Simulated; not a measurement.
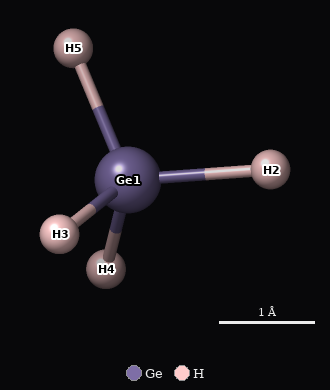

Figure 1. The structure as given in the input (ball-and-stick view, seen at a tilt; atoms are numbered from 1 in the order of the input). Sticks mark near contacts. Bond lengths as drawn: Ge–H 1.53 to 1.54 Å.

GeH4: geometry relaxation

GeH4, computed with RKS PBE0-D4/def2-TZVP.

Figures and captions count atoms from 1; the log counts them from 0 in places.

Output:
```
Functional definition: PBE0
  name "PBE0"
  cite "Adamo & Barone, J. Chem. Phys. 110, 6158 (1999) doi:10.1063/1.478522"
  cite "Perdew, Burke & Ernzerhof, Phys. Rev. Lett. 77, 3865 (1996) doi:10.1103/PhysRevLett.77.3865"
  parent pbe
  parameter a = 0.25
  parameter kappa = 0.804
  parameter beta = 0.06672455060314922
  exchange = (1 - a)*pbe_x(kappa = kappa, mu = beta*pi^2/3) + a*exact_x
  correlation = pbe_c(beta = beta)
577 factors; their error is unknown
mean field evaluation 1: about -56575.1721 eV, gradient 1.6e1 eV
mean field evaluation 2: about -56575.3079 eV, gradient 1.4e1 eV
mean field evaluation 4: about -56575.4182 eV, gradient 3.0e-1 eV
mean field evaluation 8: about -56575.6930 eV, gradient 2.3e-4 eV
mean field -56575.69296492 eV, -2079.1183680789 hartree, gradient 8.1e-6 eV, S^2 0.000000; 0 other end points of the search recorded, 0 dependent functions left out
the calculation of the forces begins
reference -56575.69298857 eV, -2079.1183689478 hartree; 18, 18 occupied and 54, 54 virtual orbitals, 577 factors
relax step   1: F+E_penalty+E_count = -56575.72822030 eV  Δ(F+E_penalty+E_count) = +0.000e0 eV  max|allowed force component| = 1.079e-1 eV/Å  Δτ_max = 0.0000 Å  (20 SCF iters, accepted)
these checks for a lower state are left out or cut short: starts, cluster_reference, orbital_swaps, neighbouring_geometries, increment
577 factors; their error is unknown
mean field evaluation 16: about -56575.6935 eV, gradient 3.1e-5 eV
mean field -56575.69348746 eV, -2079.1183872817 hartree, gradient 4.6e-5 eV, S^2 0.000000; 0 other end points of the search recorded, 0 dependent functions left out
the calculation of the forces begins
reference -56575.69351110 eV, -2079.1183881506 hartree; 18, 18 occupied and 54, 54 virtual orbitals, 577 factors
relax step   2: F+E_penalty+E_count = -56575.72874279 eV  Δ(F+E_penalty+E_count) = -5.225e-4 eV  max|allowed force component| = 2.013e-2 eV/Å  Δτ_max = 0.0088 Å  (21 SCF iters, accepted)
these checks for a lower state are left out or cut short: starts, cluster_reference, orbital_swaps, neighbouring_geometries, increment
577 factors; their error is unknown
mean field -56575.69353329 eV, -2079.1183889659 hartree, gradient 2.9e-5 eV, S^2 0.000000; 0 other end points of the search recorded, 0 dependent functions left out
the calculation of the forces begins
reference -56575.69355693 eV, -2079.1183898347 hartree; 18, 18 occupied and 54, 54 virtual orbitals, 577 factors
relax step   3: F+E_penalty+E_count = -56575.72878875 eV  Δ(F+E_penalty+E_count) = -4.596e-5 eV  max|allowed force component| = 4.690e-3 eV/Å  Δτ_max = 0.0026 Å  (16 SCF iters, accepted)
577 factors; their error is unknown
mean field evaluation 32: about -56575.6935 eV, gradient 1.8e-4 eV
```

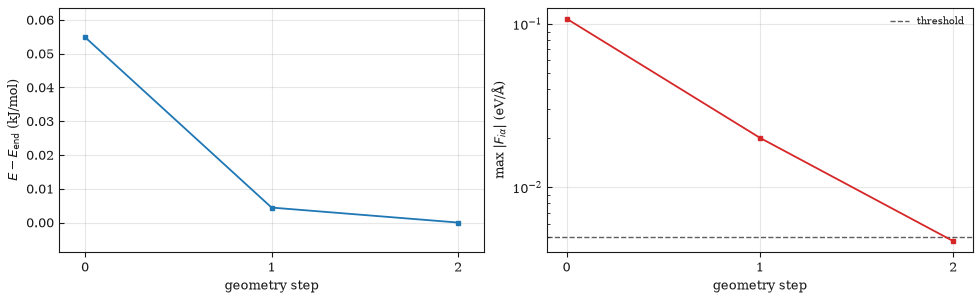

Figure 2. Progress of the relaxation, step by step (the first geometry is step 0 here and step 1 in the log). After 2 geometry steps the energy has fallen by 0.05 kJ/mol. Largest force component: 0.11 eV/Å at the start, 0.0047 eV/Å at the end. The atom that moves furthest after the best rigid fit is Ge1 (0.007 Å). Largest moves by element: Ge 0.007 Å, H 0.005 Å. (Atoms are counted from 1 in the order of the input.)

```
mean field -56575.69353329 eV, -2079.1183889659 hartree, gradient 2.9e-5 eV, S^2 0.000000; 1 other end points of the search recorded, 0 dependent functions left out
the calculation of the forces begins
reference -56575.69355693 eV, -2079.1183898347 hartree; 18, 18 occupied and 54, 54 virtual orbitals, 577 factors
Total energy: -56575.72881239 eV, -2079.1196854490 hartree
Atom 0 at     0.043214     0.056419     1.437889 Å, force     0.000074     0.000002    -0.000133 eV/Å
Atom 1 at     1.485933    -0.398511     1.183013 Å, force     0.004690    -0.001462    -0.000772 eV/Å
Atom 2 at    -0.216447     0.110690     2.948865 Å, force    -0.000945     0.000138     0.004428 eV/Å
Atom 3 at    -0.928483    -0.936480     0.787240 Å, force    -0.003125    -0.003123    -0.001777 eV/Å
Atom 4 at    -0.168034     1.449974     0.832282 Å, force    -0.000694     0.004445    -0.001746 eV/Å
Dipole moment:    -0.000020     0.000000     0.000028 e Å
```

Trajectory as extended XYZ (Å, eV, eV/Å), 3 frames, from step=1 to step=3:
```
5
Properties=species:S:1:pos:R:3:forces:R:3 step=1 energy=-56575.72822
Ge    0.0478    0.0562    1.4320   -0.0846   0.0048   0.1079
H     1.4896   -0.4002    1.1853    0.0242  -0.0038  -0.0220
H    -0.2186    0.1105    2.9455    0.0226  -0.0016  -0.0440
H    -0.9316   -0.9366    0.7912    0.0212   0.0033  -0.0205
H    -0.1710    1.4523    0.8352    0.0166  -0.0027  -0.0214
5
Properties=species:S:1:pos:R:3:forces:R:3 step=2 energy=-56575.72874
Ge    0.0424    0.0565    1.4389   -0.0047   0.0003   0.0045
H     1.4845   -0.3979    1.1823    0.0138  -0.0053   0.0025
H    -0.2159    0.1108    2.9514   -0.0011  -0.0008  -0.0201
H    -0.9278   -0.9368    0.7855   -0.0031   0.0020   0.0082
H    -0.1671    1.4495    0.8311   -0.0049   0.0038   0.0050
5
Properties=species:S:1:pos:R:3:forces:R:3 step=3 energy=-56575.72879
Ge    0.0432    0.0564    1.4379    0.0001   0.0000  -0.0001
H     1.4859   -0.3985    1.1830    0.0047  -0.0015  -0.0008
H    -0.2164    0.1107    2.9489   -0.0009   0.0001   0.0044
H    -0.9285   -0.9365    0.7872   -0.0031  -0.0031  -0.0018
H    -0.1680    1.4500    0.8323   -0.0007   0.0044  -0.0017
```

This output came from the following input.

Input file:
```yaml
crystal:
  periodic: [false, false, false]
  atoms:
    - {symbol: Ge, position_ang: [0.047847, 0.056153, 1.432006]}
    - {symbol: H, position_ang: [1.489578, -0.400225, 1.185286]}
    - {symbol: H, position_ang: [-0.218618, 0.110528, 2.945529]}
    - {symbol: H, position_ang: [-0.931633, -0.936630, 0.791247]}
    - {symbol: H, position_ang: [-0.170991, 1.452265, 0.835221]}
basis:
  gaussian: {orbitals: def2-TZVP}
hamiltonian: {xc: pbe0, dispersion: d4}
relax: {f_tol: 0.005, max_steps: 200}
```

Launched with:
```bash
dft run in.yaml --threads 4 --pin off --events-out ev --progress --plain --max-ram 9574MiB
```

Key numbers:

- outcome: converged
- total energy: −56575.7288 eV
- mean-field energy: −56575.6936 eV
- dispersion energy: −0.0353 eV
- SCF solution under orbital rotations: stable
- largest force (length of the vector) at the end: 0.005 eV/Å
- dipole moment: 0.00 D
- hardware: 4 threads of Intel Xeon, 31 GiB of memory available, shared host
- wall time: 0.85 s (CPU time 2.6 s)
- peak memory: 0.43 GiB
